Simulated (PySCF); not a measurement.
# H2Se (hydrogen selenide): CAM-B3LYP/def2-TZVPPD

What is the vertical ionisation energy of H2Se (hydrogen selenide) at CAM-B3LYP/def2-TZVPPD? Input form: a Python script.

Program for the calculation: PySCF 2.14.0.

1 further run of the same task is left out (set aside as unsound or not needed).

**The experiment to reproduce.**

From NIST CCCBDB, for the gas: dipole moment 0.63 D.

The runs below are set against these values where they give the same quantity.

**1. The system as given**

The species is H2Se (3 atoms), meant as a singlet with charge 0. SMILES: `[SeH2]`. The coordinates come from a PBE0-D4/def2-TZVP relaxation.

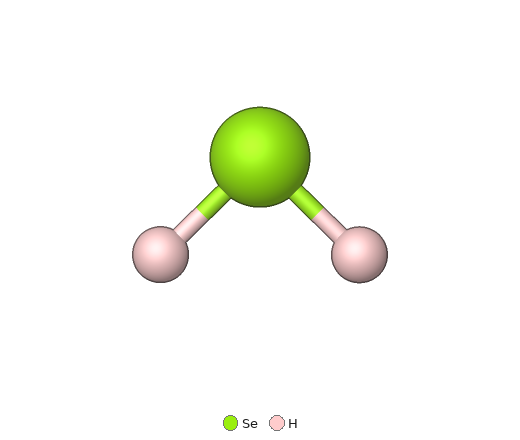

Viewed from a chosen angle; selenium green, hydrogen pink.

**2. The energy at CAM-B3LYP/def2-TZVPPD**

input.py reads:

```python
from pyscf import gto, dft

mol = gto.Mole()
mol.atom = [
    ('Se', (0.560660, -0.274700, 0.280190)),
    ('H', (0.045430, 1.091880, 0.143880)),
    ('H', (-0.606090, -0.817190, -0.424060)),
]
mol.verbose = 3
mol.max_memory = 1860
mol.charge = 0
mol.spin = 0
mol.basis = 'def2-tzvppd'
mol.build()

ks = dft.RKS(mol)
ks.xc = 'cam-b3lyp'
ks.grids.level = 5
ks.conv_tol = 1e-10
ks.kernel()
if not ks.converged:
    ks = ks.newton().run(ks.mo_coeff, ks.mo_occ)

etot = ks.e_tot
print(f'total energy: {etot:.8f} hartree')
```

The run is started by

```
$ OMP_NUM_THREADS=1 python input.py
```

What it wrote:

```text
converged SCF energy = -2402.87366265811
total energy: -2402.87366266 hartree
```

Run time: 12 s. Hardware: 1 thread of Arm Neoverse V1, shared host; peak memory 0.42 GiB.

**3. The doublet cation, same level**

run.py reads:

```python
from pyscf import gto, dft

system = gto.M(
    atom='Se 0.560660 -0.274700 0.280190; H 0.045430 1.091880 0.143880; H -0.606090 -0.817190 -0.424060',
    charge=1,
    spin=1,
    max_memory=1860,
    basis='def2-tzvppd',
    verbose=3,
)

calc0 = dft.UKS(system, xc='cam-b3lyp')
calc0.conv_tol = 1e-10
calc0.grids.level = 5
calc0.kernel()
if not calc0.converged:
    calc0 = calc0.newton().run(calc0.mo_coeff, calc0.mo_occ)

e_tot = calc0.e_tot
print(f'total energy: {e_tot:.8f} hartree')
```

The run is started by

```
$ OMP_NUM_THREADS=1 python run.py
```

What it wrote:

```text
converged SCF energy = -2402.51069464376  <S^2> = 0.75346654  2S+1 = 2.0034635
total energy: -2402.51069464 hartree
```

Run time: 19 s. Hardware: 1 thread of Arm Neoverse V1, shared host; peak memory 0.44 GiB.

**4. Results**

Level: CAM-B3LYP/def2-TZVPPD.

| quantity | value |
| --- | --- |
| singlet H2Se: total energy | -2402.87366 Eh |
| singlet H2Se: dipole moment | 0.72 D |
| singlet H2Se: HOMO energy | -8.47 eV |
| singlet H2Se: LUMO energy | 0.47 eV |
| singlet H2Se: HOMO–LUMO gap | 8.94 eV |
| doublet cation: total energy | -2402.51069 Eh |
| doublet cation: HOMO energy (highest over α and β) | -18.18 eV |
| doublet cation: LUMO energy (lowest over α and β) | -11.35 eV |
| doublet cation: ⟨S²⟩ | 0.753 |
| vertical ionisation energy (to the doublet cation) | 9.877 eV |

What this shows: The vertical ionisation energy comes to 9.88 eV (228 kcal/mol). −ε(HOMO) before ionisation, 8.47 eV, is 1.41 eV below this ionisation energy. Mulliken charges (singlet H2Se) run from -0.10 on Se1 to +0.05 on H2; in a basis this large or diffuse they mean little. At CAM-B3LYP/def2-TZVPPD: Experiment gives 0.63 D for the dipole moment (NIST CCCBDB), so the computed value is 0.09 D (14 %) too high. Mulliken charges (doublet cation) run from +0.20 on H2 to +0.59 on Se1; in a basis this large or diffuse they mean little.
